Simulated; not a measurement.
Geometry relaxation, with input and output: W4CS8 (part 1 of 3)

System: W4CS8 (slab, 13 atoms in the cell).
Method: DFT PBE+D3(BJ), scalar-relativistic, plane waves, PAW, PAW set soft_1, spin-polarised.

The structure derives from an entry of the Crystallography Open Database. The input holds or restrains some coordinates. Forces given for the steps count only the free coordinates. Figures and captions count atoms from 1; the log counts them from 0 in places.

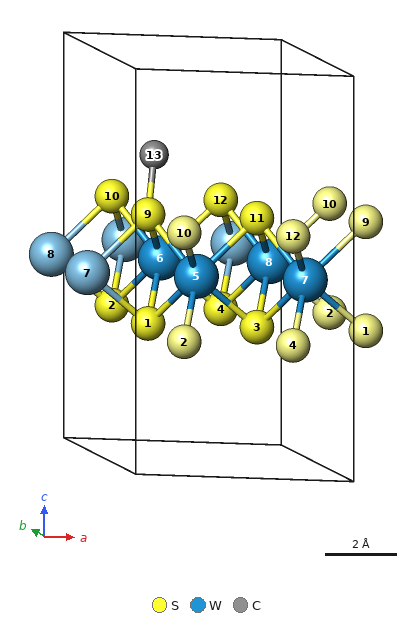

Fig. 1: The starting structure (ball-and-stick view of the cell of the calculation, with the vacuum cut short, seen slightly off an axis; neighbours outside the cell are drawn fainter; atoms are numbered from 1 in the order of the input). An atom can appear more than once, as a periodic image. Near neighbours in the periodic cell (some may lie outside the picture): S has 3 W at 2.41 Å; W has 6 S at 2.41 Å; S has 1 C at 1.82 Å and 3 W at 2.41 Å; C has 1 S at 1.82 Å.

Input file:
```yaml
crystal:
  lattice:
    - [6.3190914202, 0.0, 0.0]
    - [-3.1595457101, 5.4724936987, 0.0]
    - [0.0, 0.0, 18.6521286037]
  atoms:
    - { symbol: S, position: [0.1666666667, 0.3333333333, 0.2144527354] }
    - { symbol: S, position: [0.1666666667, 0.8333333333, 0.2144527354] }
    - { symbol: S, position: [0.6666666667, 0.3333333333, 0.2144527354] }
    - { symbol: S, position: [0.6666666667, 0.8333333333, 0.2144527354] }
    - { symbol: W, position: [0.3333333333, 0.1666666667, 0.298950557] }
    - { symbol: W, position: [0.3333333333, 0.6666666667, 0.298950557] }
    - { symbol: W, position: [0.8333333333, 0.1666666667, 0.298950557] }
    - { symbol: W, position: [0.8333333333, 0.6666666667, 0.298950557] }
    - { symbol: S, position: [0.1666666667, 0.3333333333, 0.3834483857] }
    - { symbol: S, position: [0.1666666667, 0.8333333333, 0.3834483857] }
    - { symbol: S, position: [0.6666666667, 0.3333333333, 0.3834483857] }
    - { symbol: S, position: [0.6666666667, 0.8333333333, 0.3834483857] }
    - { symbol: C, position: [0.25, 0.5, 0.4676797706], spin: 2.0 }
basis:
  ecutwfc: 420
kpoints:
  mp_grid: { grid: [6, 6, 1] }
hamiltonian:
  xc: pbe
  pseudopotentials: { kind: paw, paw: { folder: soft_1 } }
  dispersion: d3bj
scf:
  occupations: { method: gaussian, width: 0.05 }
output:
  forces: true
  eigenvalues: true
  populations: true
magnetization:
  spin_polarized: true
relax:
  adjacent_minimum: "off"
  f_tol: 0.025
  max_steps: 16
  constraints:
    - { sites: [0, 1, 2, 3, 4, 5, 6, 7, 8, 9, 10, 11] }
    - { sites: [12], fix: xy }
efield:
  axis: 3
  dipole_correction: true
  ramp_width: 0.04
```

Hardware: 4 threads of Arm Neoverse N1, 98 GiB of memory available, shared host.

Launch command:
```bash
dft run input.yaml --threads 4 --pin off --max-ram 12288MiB --backend cpu --events-out ev --progress --plain --runs-dir out
```

What the program printed:
```
Engine: dft, aarch64-unknown-linux-gnu
Pseudopotentials: kind: paw
Pseudopotential: S, paw, valence charge 6, recommended cutoff 420 eV (normal), [file]
Pseudopotential: W, paw, valence charge 14, recommended cutoff 420 eV (normal), [file]
Pseudopotential: C, paw, valence charge 4, recommended cutoff 420 eV (normal), [file]
Functional definition: PBE
  parameter kappa = 0.804
  parameter beta = 0.06672455060314922
  exchange = pbe_x(kappa = kappa, mu = beta*pi^2/3)
  correlation = pbe_c(beta = beta)
Crystal: 13 atoms, lattice volume = 645.013 Å³
Basis set: ecut = 420 eV, 12639 PW (Γ), exchange–correlation on 90×90×250 points (8 copies of the dense FFT grid, shifted against one another)
Bands: 68, of which v1, the nominal top of the filled ones, is band 54 counted from 1 (53 counted from 0)
Symmetry: 2 space group operations
k-points: 13 of 36 (time reversal used)
Non-local potential: S, projectors of the file, l = 0: 2, l = 1: 2, l = 2: 1
Non-local potential: W, projectors of the file, l = 0: 3, l = 1: 2, l = 2: 2, l = 3: 1
Non-local potential: C, projectors of the file, l = 0: 2, l = 1: 2, l = 2: 1
PAW form: soft (Blöchl's): semilocal exchange-correlation on the pseudo side does not see the compensation charge
PAW one-centre angular grid: S, 110 points (default); XC on 64 Gauss nodes
PAW one-centre angular grid: W, 590 points (default); XC on 64 Gauss nodes
PAW one-centre angular grid: C, 110 points (default); XC on 64 Gauss nodes
Initial density: superposition of atomic densities (neutral atoms: chi_scale 0, normalization atom)
Starting moments: Σ|m| = 2 μB on 1 of 13 sites
Initial wavefunctions: pseudopotential atomic-orbital guess
Functional: x = pbe(κ = 0.804, μ = 0.2195149727645171), c = pbe(β = 0.06672455060314922)
SCF iter   1: F=—  HF=-49019.475405 eV  |F-HF|=—  |Δ(HF+E_count)|=         —  Δρ=1.52e-2 (↑1.42e-2 ↓1.52e-2)  dr2=5.61e0  dr2_m=1.25e-1  M=2.000 μB ∫|m|=2.050 μB  β_m=1.00  ethr=3.10e-3  p=0.000 e·Å  D=2.69e-7 V/Å  ΔV_dip=-0.00 eV  dr2_dipole=2.99e-2  V_vac-E_F(+/−)=5.53/5.53 eV  ⟨swp⟩=9.8  Hψ=9954  notcnv=0  defer=2
Mixer restart at iter 1: flushing history
efield: sawtooth ramp at fractional position 0.8211 (placed from the atoms, in the widest stretch of the axis that holds none; the zero of the levels goes with the place), width 0.0400; the density the first Hamiltonian is built on has a dipole p = 0.000 e·Å; the dipole correction subtracts the counter field D = 2.69e-7 V/Å, which shifts the + side's vacuum level by -0.00 eV against the − side's; the planar-averaged density in the ramp window peaks in size at 4.3e-7 e/Å³
preconditioner: auto → Resta (q_TF=auto, 2.026 Å⁻¹)  ε∞=3.1  [insulator: Δε(μ)=0.450 eV  Ē_g=8.726 eV  σ=0.050 eV  W_gap=1.00  n_scr=84 (ndim 8)  ℏωp=12.7 eV  f_vac=0.612  D(μ)=0.00/eV (n_scr^D=0)  ε∞_Penn≈3.1  vacuum switching on, ρ_ref=5.5e-3 e/Å³]
spin=Collinear: Resta preconditioning applied to the charge; magnetization (m = ρ↑ − ρ↓) channel mixes plain (no charge-response kernel on spin).
SCF iter   2: F=—  HF=-49018.953662 eV  |F-HF|=—  |Δ(HF+E_count)|=   5.22e-1  Δρ=8.88e-3 (↑8.39e-3 ↓8.88e-3)  dr2=2.02e0  dr2_m=1.02e-2  M=2.000 μB ∫|m|=2.068 μB  β_m=1.00  ethr=3.10e-3  p=-0.062 e·Å  D=-1.74e-2 V/Å  ΔV_dip=0.32 eV  dr2_dipole=1.20e-2  V_vac-E_F(+/−)=5.70/5.38 eV  ⟨swp⟩=2.7  Hψ=3049  notcnv=0  defer=177  κ⁻¹=1.0e0(r=1)
density mixer auto → broyden: gapped, with many states about μ (density of states about μ 0.30 of a free-electron gas's, 84 screened modes)
SCF iter   3: F=—  HF=-49018.660325 eV  |F-HF|=—  |Δ(HF+E_count)|=   2.93e-1  Δρ=4.25e-3 (↑4.25e-3 ↓4.23e-3)  dr2=3.88e-1  dr2_m=6.53e-4  M=2.000 μB ∫|m|=2.107 μB  β_m=1.00  ethr=1.87e-3  p=-0.129 e·Å  D=-3.62e-2 V/Å  ΔV_dip=0.67 eV  dr2_dipole=3.49e-3  V_vac-E_F(+/−)=5.70/5.03 eV  ⟨swp⟩=2.8  Hψ=2921  notcnv=0  defer=177  κ⁻¹=1.6e-1(r=2)
SCF iter   4: F=—  HF=-49018.605113 eV  |F-HF|=—  |Δ(HF+E_count)|=   5.52e-2  Δρ=1.77e-3 (↑1.77e-3 ↓1.77e-3)  dr2=5.12e-2  dr2_m=6.59e-4  M=2.000 μB ∫|m|=2.118 μB  β_m=1.00  ethr=3.59e-4  p=-0.179 e·Å  D=-5.03e-2 V/Å  ΔV_dip=0.94 eV  dr2_dipole=1.64e-4  V_vac-E_F(+/−)=5.68/4.74 eV  ⟨swp⟩=3.4  Hψ=3477  notcnv=0  defer=177  κ⁻¹=6.3e-3(r=3)
SCF iter   5: F=—  HF=-49018.603246 eV  |F-HF|=—  |Δ(HF+E_count)|=         —  Δρ=5.74e-4 (↑5.26e-4 ↓5.74e-4)  dr2=6.26e-3  dr2_m=1.22e-4  M=2.000 μB ∫|m|=2.113 μB  β_m=1.00  ethr=4.74e-5  p=-0.198 e·Å  D=-5.56e-2 V/Å  ΔV_dip=1.04 eV  dr2_dipole=4.58e-5  V_vac-E_F(+/−)=5.67/4.63 eV  ⟨swp⟩=2.0  Hψ=2752  notcnv=0  defer=177  κ⁻¹=6.3e-3(r=3)
SCF iter   6: F=—  HF=-49018.604052 eV  |F-HF|=—  |Δ(HF+E_count)|=   8.06e-4  Δρ=2.97e-4 (↑2.94e-4 ↓2.97e-4)  dr2=1.86e-3  dr2_m=7.47e-5  M=2.000 μB ∫|m|=2.114 μB  β_m=1.00  ethr=5.80e-6  p=-0.202 e·Å  D=-5.67e-2 V/Å  ΔV_dip=1.06 eV  dr2_dipole=4.48e-6  V_vac-E_F(+/−)=5.66/4.60 eV  ⟨swp⟩=2.4  Hψ=2675  notcnv=0  defer=178  κ⁻¹=3.3e-4(r=4)
SCF iter   7: F=—  HF=-49018.604996 eV  |F-HF|=—  |Δ(HF+E_count)|=   9.44e-4  Δρ=1.11e-4 (↑1.07e-4 ↓1.11e-4)  dr2=2.75e-4  dr2_m=5.99e-6  M=2.000 μB ∫|m|=2.114 μB  β_m=1.00  ethr=1.72e-6  p=-0.205 e·Å  D=-5.74e-2 V/Å  ΔV_dip=1.07 eV  dr2_dipole=9.78e-7  V_vac-E_F(+/−)=5.65/4.58 eV  ⟨swp⟩=2.0  Hψ=2751  notcnv=0  defer=178  κ⁻¹=3.1e-5(r=5)
SCF iter   8: F=—  HF=-49018.605078 eV  |F-HF|=—  |Δ(HF+E_count)|=   8.22e-5  Δρ=7.27e-5 (↑7.24e-5 ↓7.27e-5)  dr2=9.29e-5  dr2_m=1.61e-6  M=2.000 μB ∫|m|=2.114 μB  β_m=1.00  ethr=2.55e-7  p=-0.206 e·Å  D=-5.77e-2 V/Å  ΔV_dip=1.08 eV  dr2_dipole=3.90e-8  V_vac-E_F(+/−)=5.64/4.57 eV  ⟨swp⟩=2.0  Hψ=2661  notcnv=0  defer=178  κ⁻¹=2.0e-5(r=6)
SCF iter   9: F=—  HF=-49018.605122 eV  |F-HF|=—  |Δ(HF+E_count)|=   4.41e-5  Δρ=2.39e-5 (↑2.08e-5 ↓2.39e-5)  dr2=9.88e-6  dr2_m=6.42e-7  M=2.000 μB ∫|m|=2.113 μB  β_m=1.00  ethr=8.60e-8  p=-0.206 e·Å  D=-5.78e-2 V/Å  ΔV_dip=1.08 eV  dr2_dipole=1.02e-7  V_vac-E_F(+/−)=5.63/4.56 eV  ⟨swp⟩=2.0  Hψ=2676  notcnv=0  defer=178  κ⁻¹=2.6e-6(r=7)
SCF iter  10: F=-49018.605124 eV  HF=-49018.605125 eV  |F-HF|=1.22e-6  |Δ(HF+E_count)|=   3.20e-6  Δρ=1.26e-5 (↑1.18e-5 ↓1.26e-5)  dr2=3.63e-6  dr2_m=1.05e-7  M=2.000 μB ∫|m|=2.113 μB  ethr=9.15e-9  p=-0.206 e·Å  D=-5.79e-2 V/Å  ΔV_dip=1.08 eV  dr2_dipole=3.20e-7  V_vac-E_F(+/−)=5.63/4.55 eV  ⟨swp⟩=15.2  Hψ=9510  notcnv=0
SCF 1 converged in 10 iterations: F = -49018.605124 eV  dr2 = 3.63e-6
  greatest PAW one-centre occupation: 0.999 electrons in one spin orbital (limit 2), on the W atom at site 7 (counted from 0), in its partial waves of l = 0
relax step   1: F+E_penalty+E_count = -49018.60512413 eV  Δ(F+E_penalty+E_count) = +0.000e0 eV  max|allowed force component| = 4.469e-1 eV/Å  Δτ_max = 0.0000 Å  (10 SCF iters, dr2 threshold 1.56e-5 eV, accepted)
Initial density: handed on by an earlier stage of this run
Starting moments: Σ|m| = 2 μB on 1 of 13 sites; this step starts from the density that it was given
Initial wavefunctions: those handed on with the density
iter 1 solved again at ethr=5.76e-7 eV; its pass at ethr=3.10e-3 eV (dr2=6.22e-4 eV) is discarded
SCF iter   1: F=—  HF=-49018.609464 eV  |F-HF|=—  |Δ(HF+E_count)|=         —  Δρ=2.97e-4 (↑2.78e-4 ↓2.97e-4)  dr2=6.07e-4  dr2_m=3.40e-4  M=2.000 μB ∫|m|=2.112 μB  β_m=1.00  ethr=5.76e-7  p=-0.206 e·Å  D=-5.79e-2 V/Å  ΔV_dip=1.08 eV  dr2_dipole=6.60e-8  V_vac-E_F(+/−)=5.63/4.55 eV  ⟨swp⟩=3.0  Hψ=5572  notcnv=0  defer=37
efield: sawtooth ramp at fractional position 0.8211 (handed on by an earlier solve), width 0.0400; the density the first Hamiltonian is built on has a dipole p = -0.206 e·Å; the dipole correction subtracts the counter field D = -5.79e-2 V/Å, which shifts the + side's vacuum level by +1.08 eV against the − side's; the planar-averaged density in the ramp window peaks in size at 4.0e-7 e/Å³
preconditioner: auto → Resta (q_TF=auto, 2.026 Å⁻¹)  ε∞=3.3  [insulator: Δε(μ)=0.440 eV  Ē_g=8.405 eV  σ=0.050 eV  W_gap=1.00  n_scr=84 (ndim 8)  ℏωp=12.7 eV  f_vac=0.621  D(μ)=0.00/eV (n_scr^D=0)  ε∞_Penn≈3.3  vacuum switching on, ρ_ref=5.1e-3 e/Å³]
spin=Collinear: Resta preconditioning applied to the charge; magnetization (m = ρ↑ − ρ↓) channel mixes plain (no charge-response kernel on spin).
SCF iter   2: F=—  HF=-49018.610536 eV  |F-HF|=—  |Δ(HF+E_count)|=   1.07e-3  Δρ=1.23e-4 (↑1.02e-4 ↓1.23e-4)  dr2=2.25e-4  dr2_m=1.39e-5  M=2.000 μB ∫|m|=2.113 μB  β_m=1.00  ethr=5.62e-7  p=-0.206 e·Å  D=-5.79e-2 V/Å  ΔV_dip=1.08 eV  dr2_dipole=8.25e-9  V_vac-E_F(+/−)=5.64/4.56 eV  ⟨swp⟩=2.7  Hψ=2778  notcnv=0  defer=45  κ⁻¹=1.0e0(r=1)
density mixer auto → broyden: gapped, with many states about μ (density of states about μ 0.30 of a free-electron gas's, 84 screened modes)
SCF iter   3: F=—  HF=-49018.610744 eV  |F-HF|=—  |Δ(HF+E_count)|=   2.07e-4  Δρ=5.26e-5 (↑5.10e-5 ↓5.26e-5)  dr2=4.69e-5  dr2_m=5.48e-7  M=2.000 μB ∫|m|=2.114 μB  β_m=1.00  ethr=2.08e-7  p=-0.207 e·Å  D=-5.79e-2 V/Å  ΔV_dip=1.08 eV  dr2_dipole=8.19e-9  V_vac-E_F(+/−)=5.64/4.56 eV  ⟨swp⟩=2.5  Hψ=2890  notcnv=0  defer=49  κ⁻¹=8.1e-2(r=2)
SCF iter   4: F=—  HF=-49018.610782 eV  |F-HF|=—  |Δ(HF+E_count)|=   3.85e-5  Δρ=2.10e-5 (↑2.10e-5 ↓2.04e-5)  dr2=5.18e-6  dr2_m=4.62e-7  M=2.000 μB ∫|m|=2.115 μB  β_m=1.00  ethr=4.35e-8  p=-0.206 e·Å  D=-5.79e-2 V/Å  ΔV_dip=1.08 eV  dr2_dipole=1.12e-7  V_vac-E_F(+/−)=5.64/4.56 eV  ⟨swp⟩=3.0  Hψ=2968  notcnv=0  defer=49  κ⁻¹=1.0e-2(r=3)
SCF iter   5: F=-49018.610785 eV  HF=-49018.610787 eV  |F-HF|=1.97e-6  |Δ(HF+E_count)|=   5.19e-6  Δρ=1.25e-5 (↑1.25e-5 ↓1.06e-5)  dr2=3.23e-6  dr2_m=1.67e-7  M=2.000 μB ∫|m|=2.115 μB  ethr=4.80e-9  p=-0.207 e·Å  D=-5.80e-2 V/Å  ΔV_dip=1.08 eV  dr2_dipole=3.53e-7  V_vac-E_F(+/−)=5.64/4.56 eV  ⟨swp⟩=10.0  Hψ=8395  notcnv=0
SCF 2 converged in 5 iterations: F = -49018.610785 eV  dr2 = 3.23e-6
relax step   2: F+E_penalty+E_count = -49018.61078525 eV  Δ(F+E_penalty+E_count) = -5.661e-3 eV  max|allowed force component| = 3.432e-1 eV/Å  Δτ_max = 0.0144 Å  (5 SCF iters, dr2 threshold 1.25e-5 eV, accepted)
SCF iter   1: F=—  HF=-49018.604070 eV  |F-HF|=—  |Δ(HF+E_count)|=         —  Δρ=9.89e-4 (↑8.72e-4 ↓9.89e-4)  dr2=6.77e-3  dr2_m=3.49e-3  M=2.000 μB ∫|m|=2.112 μB  β_m=1.00  ethr=5.91e-5  p=-0.207 e·Å  D=-5.80e-2 V/Å  ΔV_dip=1.08 eV  dr2_dipole=4.32e-7  V_vac-E_F(+/−)=5.64/4.56 eV  ⟨swp⟩=3.5  Hψ=4371  notcnv=0  defer=163
efield: sawtooth ramp at fractional position 0.8211 (handed on by an earlier solve), width 0.0400; the density the first Hamiltonian is built on has a dipole p = -0.207 e·Å; the dipole correction subtracts the counter field D = -5.80e-2 V/Å, which shifts the + side's vacuum level by +1.08 eV against the − side's; the planar-averaged density in the ramp window peaks in size at 3.8e-7 e/Å³
preconditioner: auto → Resta (q_TF=auto, 2.026 Å⁻¹)  ε∞=3.3  [insulator: Δε(μ)=0.345 eV  Ē_g=8.419 eV  σ=0.050 eV  W_gap=1.00  n_scr=84 (ndim 8)  ℏωp=12.7 eV  f_vac=0.622  D(μ)=0.00/eV (n_scr^D=0)  ε∞_Penn≈3.3  vacuum switching on, ρ_ref=5.1e-3 e/Å³]
spin=Collinear: Resta preconditioning applied to the charge; magnetization (m = ρ↑ − ρ↓) channel mixes plain (no charge-response kernel on spin).
SCF iter   2: F=—  HF=-49018.615086 eV  |F-HF|=—  |Δ(HF+E_count)|=   1.10e-2  Δρ=4.15e-4 (↑3.35e-4 ↓4.15e-4)  dr2=2.49e-3  dr2_m=1.62e-4  M=2.000 μB ∫|m|=2.114 μB  β_m=1.00  ethr=6.27e-6  p=-0.207 e·Å  D=-5.80e-2 V/Å  ΔV_dip=1.08 eV  dr2_dipole=7.52e-7  V_vac-E_F(+/−)=5.64/4.56 eV  ⟨swp⟩=2.7  Hψ=3159  notcnv=0  defer=163  κ⁻¹=1.0e0(r=1)
density mixer auto → broyden: gapped, with many states about μ (density of states about μ 0.32 of a free-electron gas's, 84 screened modes)
SCF iter   3: F=—  HF=-49018.617406 eV  |F-HF|=—  |Δ(HF+E_count)|=   2.32e-3  Δρ=1.74e-4 (↑1.74e-4 ↓1.74e-4)  dr2=5.35e-4  dr2_m=6.64e-6  M=2.000 μB ∫|m|=2.116 μB  β_m=1.00  ethr=2.30e-6  p=-0.206 e·Å  D=-5.79e-2 V/Å  ΔV_dip=1.08 eV  dr2_dipole=1.19e-9  V_vac-E_F(+/−)=5.64/4.56 eV  ⟨swp⟩=2.5  Hψ=2961  notcnv=0  defer=166  κ⁻¹=8.0e-2(r=2)
SCF iter   4: F=—  HF=-49018.617840 eV  |F-HF|=—  |Δ(HF+E_count)|=   4.34e-4  Δρ=6.85e-5 (↑6.81e-5 ↓6.85e-5)  dr2=5.21e-5  dr2_m=5.92e-6  M=2.000 μB ∫|m|=2.118 μB  β_m=1.00  ethr=4.96e-7  p=-0.206 e·Å  D=-5.78e-2 V/Å  ΔV_dip=1.08 eV  dr2_dipole=2.09e-7  V_vac-E_F(+/−)=5.64/4.57 eV  ⟨swp⟩=3.0  Hψ=3055  notcnv=0  defer=168  κ⁻¹=1.0e-2(r=3)
SCF iter   5: F=—  HF=-49018.617886 eV  |F-HF|=—  |Δ(HF+E_count)|=   4.66e-5  Δρ=3.35e-5 (↑3.35e-5 ↓3.33e-5)  dr2=1.88e-5  dr2_m=8.33e-7  M=2.000 μB ∫|m|=2.118 μB  β_m=1.00  ethr=4.83e-8  p=-0.206 e·Å  D=-5.79e-2 V/Å  ΔV_dip=1.08 eV  dr2_dipole=1.05e-6  V_vac-E_F(+/−)=5.65/4.57 eV  ⟨swp⟩=2.5  Hψ=2943  notcnv=0  defer=168  κ⁻¹=2.2e-3(r=4)
SCF iter   6: F=—  HF=-49018.617894 eV  |F-HF|=—  |Δ(HF+E_count)|=   7.86e-6  Δρ=1.82e-5 (↑1.82e-5 ↓1.82e-5)  dr2=6.72e-6  dr2_m=2.84e-8  M=2.000 μB ∫|m|=2.118 μB  β_m=1.00  ethr=1.74e-8  p=-0.207 e·Å  D=-5.81e-2 V/Å  ΔV_dip=1.08 eV  dr2_dipole=7.25e-8  V_vac-E_F(+/−)=5.65/4.57 eV  ⟨swp⟩=2.3  Hψ=2736  notcnv=0  defer=168  κ⁻¹=1.0e-3(r=5)
SCF iter   7: F=-49018.617893 eV  HF=-49018.617893 eV  |F-HF|=1.47e-7  |Δ(HF+E_count)|=   1.53e-6  Δρ=9.86e-6 (↑9.86e-6 ↓8.31e-6)  dr2=1.30e-6  dr2_m=1.11e-7  M=2.000 μB ∫|m|=2.118 μB  ethr=6.22e-9  p=-0.207 e·Å  D=-5.81e-2 V/Å  ΔV_dip=1.08 eV  dr2_dipole=2.22e-8  V_vac-E_F(+/−)=5.65/4.57 eV  ⟨swp⟩=12.0  Hψ=9266  notcnv=0
SCF 3 converged in 7 iterations: F = -49018.617893 eV  dr2 = 1.30e-6
relax step   3: F+E_penalty+E_count = -49018.61789267 eV  Δ(F+E_penalty+E_count) = -7.107e-3 eV  max|allowed force component| = 5.343e-2 eV/Å  Δτ_max = 0.0466 Å  (7 SCF iters, dr2 threshold 7.36e-6 eV, accepted)
```

The PBE+D3(BJ) relaxation behind this (13 atoms in its input) needed 3.6 min (wall time) on 4 threads of Arm Neoverse N1. The machine was shared with other jobs. The program was a development build.
